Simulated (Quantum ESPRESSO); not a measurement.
# CaF2 (Fluorite): zone-centre phonons

Which modes does CaF2 (Fluorite) have at the zone centre?

Program: Quantum ESPRESSO 7.5. Level of theory: DFT PBE, scalar-relativistic, plane waves, GBRV ultrasoft pseudopotentials. Results are calculated unless marked as measured.

**What experiment says.**

For CaF2, fluorite (Bridgman-grown crystal machined into a cylinder, 15 K), “Microwave characterisation of CaF2 at cryogenic temperatures using a dielectric resonator technique” (2012, arxiv:1209.0110) gives, by TE011 dielectric resonator: static dielectric constant (real relative permittivity at 29.25 GHz, 15 K) 6.483 ± 0.026 [Microwave value at 29.25 GHz; abstract gives 6.484 at 15 K; uncertainty dominated by …].

## Step 1: Starting point

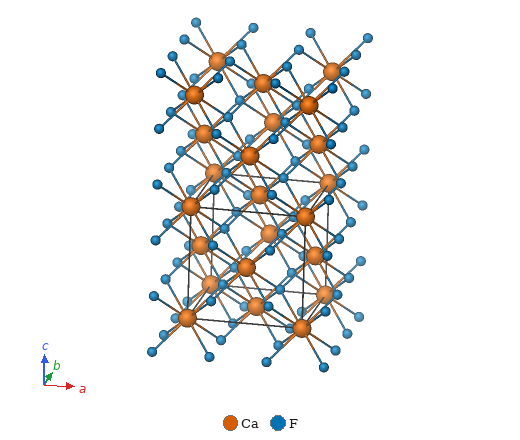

The cell as given, slightly off an axis (calcium orange, fluorine blue). 1×1×2 cells are drawn. This picture shows the conventional cell, with its axes. Some periodic images of atoms are drawn too.

## Step 2: A probe with smearing

Before anything dear is run, a loose run with smearing shows whether this is a metal and how far the cell is from rest.

probe.in

```
&CONTROL
  calculation = 'scf'
  prefix      = 'x'
  outdir      = './tmp'
  pseudo_dir  = './pseudo'
  tprnfor     = .true.
  tstress     = .true.
  verbosity   = 'high'
/
&SYSTEM
  ibrav       = 0
  nat         = 3
  ntyp        = 2
  ecutwfc     = 55.0
  ecutrho     = 440.0
  occupations = 'smearing'
  smearing    = 'gaussian'
  degauss     = 0.01
/
&ELECTRONS
  conv_thr         = 1.0d-07
  mixing_beta      = 0.7
  electron_maxstep = 100
/
ATOMIC_SPECIES
 Ca     40.0780  Ca.upf
 F      18.9984  F.upf
CELL_PARAMETERS angstrom
    -2.731000000    0.000000000    2.731000000
     0.000000000    2.731000000    2.731000000
    -2.731000000    2.731000000    0.000000000
ATOMIC_POSITIONS crystal
 Ca     0.000000000   0.000000000   0.000000000
 F      0.750000000   0.750000000   0.750000000
 F      0.250000000   0.250000000   0.250000000
K_POINTS automatic
 6 6 6 0 0 0
```

Launch:

```
$ OMP_NUM_THREADS=1 mpirun -n 4 pw.x -nk 4 -in probe.in > probe.out
```

Log:

```text
[banners, grids, parts of the stress and lines that vanish by symmetry left out]
Program PWSCF v.7.5
     Message from routine setup:
     using ibrav=0 with symmetry is DISCOURAGED, use correct ibrav instead
[...]
kinetic-energy cutoff     =      55.0000  Ry
     charge density cutoff     =     440.0000  Ry
     scf convergence threshold =      1.0E-07
[...]
Exchange-correlation=  SLA  PW   PBX  PBC
                           (   1   4   3   4   0   0   0)
[...]
48 Sym. Ops., with inversion, found
[...]
(     0          1          0      )
                  (     0          0          1      )
[...]
(  0.0000000  1.0000000  0.0000000 )
                  ( -0.0000000 -0.0000000  1.0000000 )
[...]
(     1          0         -1      )
                  (     0          0         -1      )
[...]
(     0          1         -1      )
                  (     0          1          0      )
[...]
( -1.0000000  0.0000000  0.0000000 )
                  (  0.0000000  1.0000000 -0.0000000 )
[...]
number of k points=    16  Gaussian smearing, width (Ry)=  0.0100
[...]
End of self-consistent calculation
[...]
the Fermi energy is     9.7047 ev
!    total energy              =    -172.70942730 Ry
[...]
convergence has been achieved in   7 iterations
[...]
atom    1 type  1   force =     0.00000000    0.00000000    0.00000000
     atom    2 type  2   force =    -0.00000000   -0.00000000    0.00000000
     atom    3 type  2   force =     0.00000000    0.00000000    0.00000000
[...]
Total force =     0.000000     Total SCF correction =     0.000000
[...]
total   stress  (Ry/bohr**3)                   (kbar)     P=       20.15
[...]
XML data file, charge density, pseudopotentials, collected wavefunctions

   JOB DONE.
```

Elapsed: 3.5 s, on 4 MPI ranks of Arm Neoverse V2, shared host; 13 s of CPU time.

This step gave:

| Property | Result |
| --- | --- |
| volume per atom | 13.58 Å³ |
| pressure | 2.015 GPa |
| gap on the k-mesh | 7.290 eV |

A gap of 7.3 eV opens on this mesh, so the crystal is taken as an insulator; the start stands at 2.0 GPa.

## Step 3: Relaxation

The relaxation runs at a cutoff a fifth above that of the response, since stress converges more slowly with the basis than frequencies do. Forces and stress are brought to rest with tight thresholds.

relax.in

```
&CONTROL
  calculation   = 'vc-relax'
  prefix        = 'x'
  outdir        = './tmp'
  pseudo_dir    = './pseudo'
  tprnfor       = .true.
  tstress       = .true.
  forc_conv_thr = 2.0d-05
  etot_conv_thr = 1.0d-07
  nstep         = 40
/
&SYSTEM
  ibrav       = 0
  nat         = 3
  ntyp        = 2
  ecutwfc     = 66
  ecutrho     = 528.0
  occupations = 'fixed'
  nbnd        = 14
/
&ELECTRONS
  conv_thr         = 1.0d-11
  mixing_beta      = 0.7
  electron_maxstep = 100
/
&IONS
/
&CELL
  press_conv_thr = 0.2
/
ATOMIC_SPECIES
 Ca     40.0780  Ca.upf
 F      18.9984  F.upf
CELL_PARAMETERS angstrom
    -2.731000000    0.000000000    2.731000000
     0.000000000    2.731000000    2.731000000
    -2.731000000    2.731000000    0.000000000
ATOMIC_POSITIONS crystal
 Ca     0.000000000   0.000000000   0.000000000
 F      0.750000000   0.750000000   0.750000000
 F      0.250000000   0.250000000   0.250000000
K_POINTS automatic
 8 8 8 0 0 0
```

Launch:

```
$ OMP_NUM_THREADS=1 mpirun -n 4 pw.x -nk 4 -in relax.in > relax.out
```

Log:

```text
[banners, grids, parts of the stress and lines that vanish by symmetry left out]
[banner, memory and clock lines left out]
Program PWSCF v.7.5

[...]
kinetic-energy cutoff     =      66.0000  Ry
     charge density cutoff     =     528.0000  Ry
     scf convergence threshold =      1.0E-11
[...]
energy convergence thresh.=      1.0E-07
     force convergence thresh. =      2.0E-05
     press convergence thresh. =      2.0E-01
     Exchange-correlation=  SLA  PW   PBX  PBC
                           (   1   4   3   4   0   0   0)
[...]
48 Sym. Ops., with inversion, found
[...]
number of k points=    29
[...]
End of self-consistent calculation
[...]
highest occupied, lowest unoccupied level (ev):     3.3703   10.6606
!    total energy              =    -172.70947360 Ry
[...]
convergence has been achieved in  13 iterations
[...]
atom    1 type  1   force =     0.00000000    0.00000000   -0.00000000
     atom    2 type  2   force =    -0.00000000    0.00000000   -0.00000000
     atom    3 type  2   force =     0.00000000   -0.00000000   -0.00000000
     Total force =     0.000000     Total SCF correction =     0.000000
[...]
total   stress  (Ry/bohr**3)                   (kbar)     P=       21.35
[...]
number of bfgs steps    =   0
[...]
CELL_PARAMETERS (angstrom)
[...]
ATOMIC_POSITIONS (crystal)
Ca              -0.0000000000        0.0000000000        0.0000000000
F                0.7500000000        0.7500000000        0.7500000000
F                0.2500000000        0.2500000000        0.2500000000
[...]
New effective cutoffs (rho, wfc):  523.87   65.51
[...]
End of self-consistent calculation
[...]
highest occupied, lowest unoccupied level (ev):     3.2656   10.4915
!    total energy              =    -172.70981428 Ry
[...]
convergence has been achieved in   8 iterations
[...]
atom    1 type  1   force =     0.00000000    0.00000000    0.00000000
     atom    2 type  2   force =    -0.00000000   -0.00000000   -0.00000000
     atom    3 type  2   force =     0.00000000    0.00000000    0.00000000
     Total force =     0.000000     Total SCF correction =     0.000000
[...]
total   stress  (Ry/bohr**3)                   (kbar)     P=       12.12
[...]
number of bfgs steps    =   1
[...]
CELL_PARAMETERS (angstrom)
[...]
ATOMIC_POSITIONS (crystal)
Ca              -0.0000000000        0.0000000000       -0.0000000000
[...]
New effective cutoffs (rho, wfc):  519.73   64.99
[...]
End of self-consistent calculation
[...]
highest occupied, lowest unoccupied level (ev):     3.1525   10.3083
!    total energy              =    -172.70997840 Ry
[...]
convergence has been achieved in   9 iterations
[...]
atom    1 type  1   force =    -0.00000000   -0.00000000    0.00000000
     atom    2 type  2   force =    -0.00000000   -0.00000000    0.00000000
     atom    3 type  2   force =     0.00000000    0.00000000    0.00000000
     Total force =     0.000000     Total SCF correction =     0.000000
[...]
total   stress  (Ry/bohr**3)                   (kbar)     P=        2.49
[...]
number of bfgs steps    =   2
[...]
CELL_PARAMETERS (angstrom)
[...]
ATOMIC_POSITIONS (crystal)
[...]
New effective cutoffs (rho, wfc):  518.65   64.85
[...]
End of self-consistent calculation
[...]
highest occupied, lowest unoccupied level (ev):     3.1232   10.2609
!    total energy              =    -172.70998598 Ry
[...]
convergence has been achieved in   8 iterations
[...]
atom    1 type  1   force =     0.00000000    0.00000000    0.00000000
     atom    2 type  2   force =    -0.00000000   -0.00000000    0.00000000
     atom    3 type  2   force =     0.00000000    0.00000000   -0.00000000
     Total force =     0.000000     Total SCF correction =     0.000000
[...]
total   stress  (Ry/bohr**3)                   (kbar)     P=        0.06
[...]
number of bfgs steps    =   3
[...]
small trust_radius: resetting bfgs history
[...]
CELL_PARAMETERS (angstrom)
[...]
ATOMIC_POSITIONS (crystal)
[...]
New effective cutoffs (rho, wfc):  518.64   64.85
[...]
End of self-consistent calculation
[...]
highest occupied, lowest unoccupied level (ev):     3.1229   10.2604
!    total energy              =    -172.70998599 Ry
[...]
convergence has been achieved in   5 iterations
[...]
atom    1 type  1   force =    -0.00000000    0.00000000    0.00000000
     atom    2 type  2   force =     0.00000000   -0.00000000   -0.00000000
     atom    3 type  2   force =     0.00000000   -0.00000000    0.00000000
     Total force =     0.000000     Total SCF correction =     0.000000
[...]
total   stress  (Ry/bohr**3)                   (kbar)     P=        0.04
[...]
bfgs converged in   5 scf cycles and   4 bfgs steps
[...]
End of BFGS Geometry Optimization
     Final enthalpy           =    -172.7099859858 Ry
     File ./tmp/x.bfgs deleted, as requested
[...]
CELL_PARAMETERS (angstrom)
[...]
ATOMIC_POSITIONS (crystal)
[...]
F                0.7500000000        0.7500000000        0.7500000000
F                0.2500000000        0.2500000000        0.2500000000
[...]
Final scf calculation at the relaxed structure.
[...]
kinetic-energy cutoff     =      66.0000  Ry
     charge density cutoff     =     528.0000  Ry
     scf convergence threshold =      1.0E-13
[...]
press convergence thresh. =      2.0E-01
     Exchange-correlation=  SLA  PW   PBX  PBC
                           (   1   4   3   4   0   0   0)
[...]
48 Sym. Ops., with inversion, found
[...]
number of k points=    29
[...]
End of self-consistent calculation
[...]
highest occupied, lowest unoccupied level (ev):     3.1229   10.2604
!    total energy              =    -172.70999093 Ry
[...]
convergence has been achieved in  14 iterations
[...]
atom    1 type  1   force =     0.00000000   -0.00000000    0.00000000
     atom    2 type  2   force =    -0.00000000   -0.00000000   -0.00000000
     atom    3 type  2   force =     0.00000000    0.00000000    0.00000000
     Total force =     0.000000     Total SCF correction =     0.000000
[...]
total   stress  (Ry/bohr**3)                   (kbar)     P=        0.01
[...]
XML data file, charge density, pseudopotentials, collected wavefunctions
```

Elapsed: 41 s, on 4 MPI ranks.

The steps of the relaxation:

```
step  energy less that of the first step (eV)  largest force (eV/Å)  pressure (GPa)  volume (Å³)
   1                                   0.0000                0.0000            2.14        40.74
   2                                  -0.0046                0.0000            1.21        41.18
   3                                  -0.0069                0.0000            0.25        41.68
   4                                  -0.0070                0.0000            0.01        41.81
   5                                  -0.0070                0.0000            0.00        41.81
   6                                  -0.0070                0.0000            0.00        41.81
```

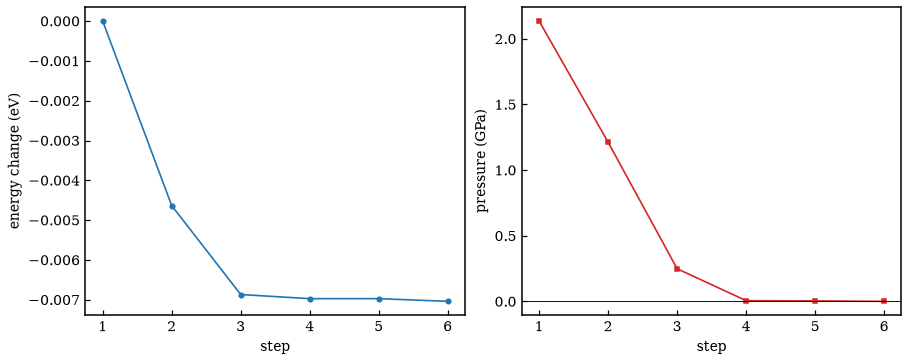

Energy and pressure along the relaxation.

```csv
"conventional cell, symmetrised",before,after,change
a (Å),5.462,5.509,+0.9 %
b (Å),5.462,5.509,+0.9 %
c (Å),5.462,5.509,+0.9 %
volume (Å³/atom),13.58,13.94,+2.6 %
```

The relaxed structure:

```cif
data_structure
_symmetry_space_group_name_H-M 'P 1'
_symmetry_Int_Tables_number 1
_cell_length_a 3.8957
_cell_length_b 3.8957
_cell_length_c 3.8957
_cell_angle_alpha 60.000
_cell_angle_beta 60.000
_cell_angle_gamma 60.000
_cell_volume 41.81
loop_
_atom_site_label
_atom_site_type_symbol
_atom_site_fract_x
_atom_site_fract_y
_atom_site_fract_z
_atom_site_occupancy
Ca1 Ca 0.00000 0.00000 0.00000 1
F2 F 0.75000 0.75000 0.75000 1
F3 F 0.25000 0.25000 0.25000 1
```

The last row of the table of steps is pw.x's closing run on a basis chosen anew for the final cell, so its energy can jump.

Read from the output:

| Quantity | Value |
| --- | --- |
| volume per atom | 13.94 Å³ |
| pressure | 0.001 GPa |
| gap on the k-mesh | 7.138 eV |

The volume changes by +2.6 % from the cell with which this run began.

## Step 4: Ground state

Perturbation theory inherits every error of the wavefunctions, so the threshold is set near the limit of the arithmetic. With a gap, occupations are fixed, which also allows the response to an electric field.

scf.in

```
&CONTROL
  calculation = 'scf'
  prefix      = 'x'
  outdir      = './tmp'
  pseudo_dir  = './pseudo'
  tprnfor     = .true.
  tstress     = .true.
/
&SYSTEM
  ibrav       = 0
  nat         = 3
  ntyp        = 2
  ecutwfc     = 55.0
  ecutrho     = 440.0
  occupations = 'fixed'
  nbnd        = 14
/
&ELECTRONS
  conv_thr         = 1.0d-12
  mixing_beta      = 0.7
  electron_maxstep = 100
/
ATOMIC_SPECIES
 Ca     40.0780  Ca.upf
 F      18.9984  F.upf
CELL_PARAMETERS angstrom
    -2.754689231    0.000000000    2.754689231
     0.000000000    2.754689231    2.754689231
    -2.754689231    2.754689231    0.000000000
ATOMIC_POSITIONS crystal
 Ca     0.000000000   0.000000000   0.000000000
 F      0.750000000   0.750000000   0.750000000
 F      0.250000000   0.250000000   0.250000000
K_POINTS automatic
 8 8 8 0 0 0
```

Launch:

```
$ OMP_NUM_THREADS=1 mpirun -n 4 pw.x -nk 4 -in scf.in > scf.out
```

Log:

```text
[banners, grids, parts of the stress and lines that vanish by symmetry left out]
[banner, memory and clock lines left out]
Program PWSCF v.7.5

[...]
kinetic-energy cutoff     =      55.0000  Ry
     charge density cutoff     =     440.0000  Ry
     scf convergence threshold =      1.0E-12
[...]
Exchange-correlation=  SLA  PW   PBX  PBC
                           (   1   4   3   4   0   0   0)
[...]
48 Sym. Ops., with inversion, found
[...]
number of k points=    29
[...]
End of self-consistent calculation
[...]
highest occupied, lowest unoccupied level (ev):     3.1229   10.2605
!    total energy              =    -172.70994695 Ry
[...]
convergence has been achieved in  13 iterations
[...]
atom    1 type  1   force =    -0.00000000    0.00000000   -0.00000000
     atom    2 type  2   force =    -0.00000000    0.00000000   -0.00000000
     atom    3 type  2   force =     0.00000000   -0.00000000    0.00000000
     Total force =     0.000000     Total SCF correction =     0.000000
[...]
total   stress  (Ry/bohr**3)                   (kbar)     P=       -0.07
[...]
XML data file, charge density, pseudopotentials, collected wavefunctions
```

It took 6.8 s on 4 MPI ranks.

Numbers from this step:

```
pressure : -0.007000 GPa
```

The cell stands at -0.0070 GPa, close enough for phonons.

(Continued in part 2 of 5.)

[Host names and launcher messages were left out of these logs when they were recorded.]

[Logs are printed without paths, hosts, clocks, repeated set-up lines and the standing remarks that a program may print on its own settings, such as how far it seeks lower states.]

[Hosts, paths, dates, database ids (printed as entryN), source tags and the programs' standing remarks are cut or masked in the printed files.]
